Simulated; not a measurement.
# YSi: a trial structure relaxed

Aim: relax YSi from this start, structure listed in a database for this formula (Cmcm, No. 63), and see where it ends.

Program: an electronic-structure code. Level of theory: DFT PBE, scalar-relativistic, plane waves, PAW. These are calculated values, not measurements.

## (1) The starting structure

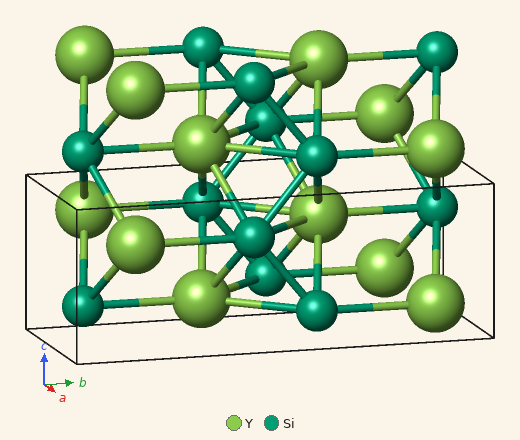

The starting structure, seen slightly off an axis (yttrium green, silicon teal). 1×1×2 cells are drawn. The cell drawn here is the conventional one.

Coordinates:

```cif
data_structure
_symmetry_space_group_name_H-M 'Cmcm'
_symmetry_Int_Tables_number 63
_cell_length_a 4.2866
_cell_length_b 10.5675
_cell_length_c 3.8337
_cell_angle_alpha 90.000
_cell_angle_beta 90.000
_cell_angle_gamma 90.000
_cell_volume 173.66
loop_
_atom_site_label
_atom_site_type_symbol
_atom_site_symmetry_multiplicity
_atom_site_Wyckoff_symbol
_atom_site_fract_x
_atom_site_fract_y
_atom_site_fract_z
_atom_site_occupancy
Y1 Y 4 c 0.50000 0.35937 0.75000 1
Si1 Si 4 c 0.50000 0.07552 0.75000 1
```

## (2) Probe: one point at the start

Contents of input.yaml:

```yaml
crystal:
  lattice:
    - [2.1432990152, -5.2837738283, 0.0]
    - [2.1432990152, 5.2837738283, 0.0]
    - [0.0, 0.0, 3.83365494]
  atoms:
    - { symbol: "Y", position: [0.14062782, 0.85937218, 0.25] }
    - { symbol: "Y", position: [0.85937218, 0.14062782, 0.75] }
    - { symbol: Si, position: [0.42447612, 0.57552388, 0.25] }
    - { symbol: Si, position: [0.57552388, 0.42447612, 0.75] }
basis:
  ecutwfc: 420
kpoints:
  mp_grid: { grid: [4, 4, 6] }
hamiltonian:
  xc: pbe
scf:
  occupations: { method: gaussian, width: 0.1 }
  lower_state_search: "off"
output:
  forces: true
  stress: true
  eigenvalues: true
```

Started as:

```console
$ dft run input.yaml --threads 1 --pin off --max-ram 2560MiB --backend cpu --events-out ev --progress --plain --runs-dir out
```

The program printed, shortened:

```text
Warning: RAYON_NUM_THREADS=1 ignored (pool sized by the plan → 1); use --threads N
[...]
Pseudopotentials: kind: paw
Pseudopotential: Y, paw, valence charge 11, recommended cutoff 420 eV (normal), Y.paw
Pseudopotential: Si, paw, valence charge 4, recommended cutoff 420 eV (normal), Si.paw
Functional definition: PBE
[...]
Crystal: 4 atoms, lattice volume = 86.830 Å³
Basis set: ecut = 420 eV, 1711 PW (Γ), exchange–correlation on 80×80×54 points (8 copies of the dense FFT grid, shifted against one another)
Bands: 19, of which v1, the nominal top of the filled ones, is band 15 counted from 1 (14 counted from 0)
Symmetry: 8 space group operations
Space group: Cmcm (ITA 63), of the structure as read, at distance tolerance 4.4e-5 Å
k-points: 28 of 96
[...]
SCF iter   1: F=—  HF=-8972.373502 eV  |F-HF|=—  |Δ(HF+E_count)|=         —  Δρ=1.80e-3  dr2=3.17e-3  ethr=1.77e-3  ⟨swp⟩=5.4  Hψ=2681  notcnv=0
[...]
SCF iter   6: F=-8972.372505 eV  HF=-8972.372505 eV  |F-HF|=2.11e-10  |Δ(HF+E_count)|=   6.16e-9  Δρ=1.98e-6  dr2=2.98e-9  ethr=3.33e-10  ⟨swp⟩=5.2  Hψ=2298  notcnv=0
[...]
SCF converged after 6 iterations
Free energy (F): -8972.372505 eV
[...]
E sigma→0 (E₀):  -8972.361165 eV
Entropy (-TS):   -0.022680 eV (-5.670 meV/atom)
Fermi energy:    10.449696 eV
[...]
--- Forces (eV/Å), atoms counted from 1 ---
  atom   1  Y      0.00000000     0.03884270     0.00000000
  atom   2  Y      0.00000000    -0.03884270     0.00000000
  atom   3  Si     0.00000000     0.02164854     0.00000000
  atom   4  Si     0.00000000    -0.02164854     0.00000000
[...]
--- Stress (GPa, compression-positive) ---
       -0.185101       0.000000       0.000000
        0.000000      -0.133885       0.000000
        0.000000       0.000000       0.418958
  P = ⅓ Tr σ = 0.0333 GPa (0.333 kbar)
--- Band table (eV; the first three rows and the last of 28) ---
  k-point 0: bands = ["-31.7577", "-31.6984", "-12.0124", "-11.8271", "-11.7638", "-11.7506", "-11.6081", "-11.5900", "0.0860", "4.4989", "7.6718", "8.1201", "8.8213", "9.2284", "10.7001", "11.2333", "12.2546", "13.0678", "13.0745"]
[...]
```

Run time: 2.7 s. Hardware: 1 thread of Arm Neoverse V2, shared host; peak memory 0.35 GiB.

From the probe: pressure 0.0 GPa, largest force 0.04 eV/Å, gap on this mesh none (metal). The gap decides the next run's mesh: 12×12×12 points.

## (3) The relaxation

input.yaml: that of step 2 with these lines changed.

```diff
@@ -13,3 +13,3 @@
 kpoints:
-  mp_grid: { grid: [4, 4, 6] }
+  mp_grid: { grid: [12, 12, 12] }
 hamiltonian:
@@ -18,3 +18,2 @@
   occupations: { method: gaussian, width: 0.1 }
-  lower_state_search: "off"
 output:
@@ -23 +22,6 @@
   eigenvalues: true
+relax:
+  adjacent_minimum: "off"
+  f_tol: 0.01
+  max_steps: 80
+  cell: { stress_tol: 0.05 }
```

Started as:

```console
$ dft run input.yaml --threads 1 --pin off --max-ram 2560MiB --backend cpu --events-out ev --progress --plain --runs-dir out
```

The program printed, shortened:

```text
Warning: RAYON_NUM_THREADS=1 ignored (pool sized by the plan → 1); use --threads N
[...]
[... 4 set-up lines as earlier in the session ...]
[...]
Crystal: 4 atoms, lattice volume = 86.830 Å³
Basis set: ecut = 420 eV, 1711 PW (Γ), exchange–correlation on 80×80×54 points (8 copies of the dense FFT grid, shifted against one another)
Bands: 19, of which v1, the nominal top of the filled ones, is band 15 counted from 1 (14 counted from 0)
[... 2 set-up lines as earlier in the session ...]
k-points: 301 of 1728
[...]
SCF iter   1: F=—  HF=-8972.408945 eV  |F-HF|=—  |Δ(HF+E_count)|=         —  Δρ=1.90e-3  dr2=4.16e-3  ethr=1.77e-3  ⟨swp⟩=5.5  Hψ=28985  notcnv=0
[...]
        0.000000       0.000000       0.016820
  P = ⅓ Tr σ = 0.0308 GPa (0.308 kbar)
--- Band table (eV; the first three rows and the last of 301) ---
  k-point 0: bands = ["-31.7526", "-31.6929", "-12.0081", "-11.8208", "-11.7623", "-11.7465", "-11.6016", "-11.5864", "0.1136", "4.4872", "7.6848", "8.1554", "8.8329", "9.2304", "10.7089", "11.2240", "12.2257", "13.0506", "13.0673"]
[...]
--- Relaxed structure (3 steps of the walk, 3 accepted, 1 SCFs on fresh bases) ---
  F+E_penalty+E_count = -8972.40863439 eV   max|allowed force component| = 6.148e-3 eV/Å   (the final SCF, on the basis selected at the relaxed cell)
  cell:  # Å, volume = 86.7865 Å³
    - [2.1394212942813415, -5.277889935340179, 0.0]
    - [2.1394212942813415, 5.277889935340179, 0.0]
    - [0.0, 0.0, 3.842957110139324]
  atoms:
    - { symbol: Y, position: [0.14033005020556805, 0.859669949794432, 0.25] }
    - { symbol: Y, position: [0.859669949794432, 0.14033005020556805, 0.75] }
    - { symbol: Si, position: [0.42380558030018944, 0.5761944196998106, 0.25] }
    - { symbol: Si, position: [0.5761944196998106, 0.42380558030018944, 0.75] }
```

Wall time 1.8 min (1 thread of Arm Neoverse V2, shared host); peak memory 0.68 GiB.

The steps of the relaxation:

```csv
step,E - E(step 1) (eV/cell),largest force component (eV/Å),pressure (GPa),volume (Å³)
1,0.0000,0.0766,-0.02,86.83
2,-0.0006,0.0282,0.24,86.60
3,-0.0009,0.0061,0.03,86.79
4,-0.0009,0.0061,0.03,86.79
```

Step 1 is the start. Step 4 repeats the geometry before it on a plane-wave basis chosen anew for that cell, so its energy need not be comparable with the rows above.

Lengths and angles in the start's conventional setting:

|  | before | after | change |
| --- | --- | --- | --- |
| a (Å) | 4.287 | 4.279 | -0.2 % |
| b (Å) | 10.568 | 10.556 | -0.1 % |
| c (Å) | 3.834 | 3.843 | +0.2 % |
| volume (Å³/atom) | 21.71 | 21.70 | -0.1 % |
| shortest distance (Å) | 2.494 | 2.506 | +0.5 % |
| space group (0.01 Å) | Cmcm | Cmcm | same |

Forces and stress were held to the start's 8 operations: a distortion of lower symmetry was not tested.

## (4) Changing settings: ecutwfc 14.7 Ry, ecutrho_ratio 4, mp_grid.grid [8, 8, 8]

Contents of input.yaml:

```yaml
crystal:
  lattice:
    - [2.1394212943, -5.2778899353, 0.0]
    - [2.1394212943, 5.2778899353, 0.0]
    - [0.0, 0.0, 3.8429571101]
  atoms:
    - { symbol: "Y", position: [0.1403300502, 0.8596699498, 0.25] }
    - { symbol: "Y", position: [0.8596699498, 0.1403300502, 0.75] }
    - { symbol: Si, position: [0.4238055803, 0.5761944197, 0.25] }
    - { symbol: Si, position: [0.5761944197, 0.4238055803, 0.75] }
basis:
  ecutwfc: "14.7 Ry"
  ecutrho_ratio: 4
kpoints:
  mp_grid: { grid: [8, 8, 8] }
hamiltonian:
  xc: pbe
scf:
  occupations: { method: gaussian, width: 0.1 }
output:
  forces: true
  eigenvalues: true
  stress: true
```

Started as:

```console
$ dft run input.yaml --threads 1 --pin off --max-ram 2560MiB --backend cpu --events-out ev --progress --plain --runs-dir out
```

The program printed, shortened:

```text
Warning: basis.ecutwfc = 200.00368890801178 eV is below the records' recommended 420 eV, and the density's cutoff is lower with it unless basis.ecutrho_ratio is high enough to keep the records' density cutoff: compare with a run at a higher cutoff
Warning: basis.ecutrho_ratio = 4 (ecutrho = 800.0147556320471 eV) is below the records' recommended 1680 eV
Warning: RAYON_NUM_THREADS=1 ignored (pool sized by the plan → 1); use --threads N
[...]
[... 4 set-up lines as earlier in the session ...]
[...]
Crystal: 4 atoms, lattice volume = 86.787 Å³
Basis set: ecut = 200.00368890801178 eV, 557 PW (Γ), exchange–correlation on 54×54×36 points (8 copies of the dense FFT grid, shifted against one another)
Bands: 19, of which v1, the nominal top of the filled ones, is band 15 counted from 1 (14 counted from 0)
[... 1 set-up line as earlier in the session ...]
[...]
SCF iter   1: F=—  HF=-8970.845006 eV  |F-HF|=—  |Δ(HF+E_count)|=         —  Δρ=1.50e-2  dr2=8.74e-2  ethr=1.77e-3  ⟨swp⟩=5.4  Hψ=9698  notcnv=0
[...]
SCF iter   6: F=-8970.813019 eV  HF=-8970.813019 eV  |F-HF|=5.95e-10  |Δ(HF+E_count)|=   2.98e-7  Δρ=4.69e-6  dr2=1.67e-8  ethr=3.33e-10  ⟨swp⟩=5.6  Hψ=8910  notcnv=0
[...]
SCF converged after 6 iterations
Free energy (F): -8970.813019 eV
[...]
E sigma→0 (E₀):  -8970.808039 eV
Entropy (-TS):   -0.009960 eV (-2.490 meV/atom)
Fermi energy:    10.578120 eV
[...]
--- Forces (eV/Å), atoms counted from 1 ---
  atom   1  Y      0.00000000    -0.03220411     0.00000000
  atom   2  Y      0.00000000     0.03220411     0.00000000
  atom   3  Si     0.00000000     0.04564409     0.00000000
  atom   4  Si     0.00000000    -0.04564409     0.00000000
[...]
--- Stress (GPa, compression-positive) ---
        0.249214       0.000000       0.000000
        0.000000       0.842478       0.000000
        0.000000       0.000000       0.401855
  P = ⅓ Tr σ = 0.4978 GPa (4.978 kbar)
--- Band table (eV; the first three rows and the last of 105) ---
  k-point 0: bands = ["-32.0397", "-31.9817", "-12.1480", "-11.9571", "-11.8963", "-11.8742", "-11.7319", "-11.7218", "0.1207", "4.5048", "7.7254", "8.2064", "8.8884", "9.2764", "10.7645", "11.2831", "12.3326", "13.1202", "13.1496"]
[...]
```

Wall time 3.8 s (1 thread of Arm Neoverse V2, shared host); peak memory 0.32 GiB.

| run | ending | energy change | pressure (GPa) | gap (eV) | force (eV/Å) | cycles | time |
| --- | --- | --- | --- | --- | --- | --- | --- |
| step 3 | converged | 0 | 0.0 | 0.00 | 0.01 | - | 1.8 min |
| variant | converged | +398.9 meV/atom | 0.5 | 0.00 | 0.05 | 6 | 3.8 s |

Changing the cutoff, numerical grids and k-point mesh moves the energy by +398.9 meV/atom, and the pressure goes from 0.0 to 0.5 GPa and the largest force goes from 0.01 to 0.05 eV/Å. More than one kind of setting changed, and this run alone doesn't tell their shares apart. The log warns that the cutoff is under what these potentials recommend, so the shift holds truncation error. These settings are too coarse to quote as the system's properties.

## (5) Results

Formation energies count from the elements, computed with the same settings in runs not shown here.

| quantity | value |
| --- | --- |
| cell (conventional) | a = 4.279 Å, b = 10.556 Å, c = 3.843 Å, α = 90.00°, β = 90.00°, γ = 90.00° |
| space group | Cmcm (No. 63) |
| volume | 21.70 Å³/atom |
| gap on the mesh | none (metal) |
| formation energy from the elements | -0.861 eV/atom |

What this shows: The space group stayed Cmcm, and from the first guess the volume went from 21.71 to 21.70 Å³/atom. With -0.86 eV/atom it lies under the elements, which doesn't yet make it stable against other compounds of them.
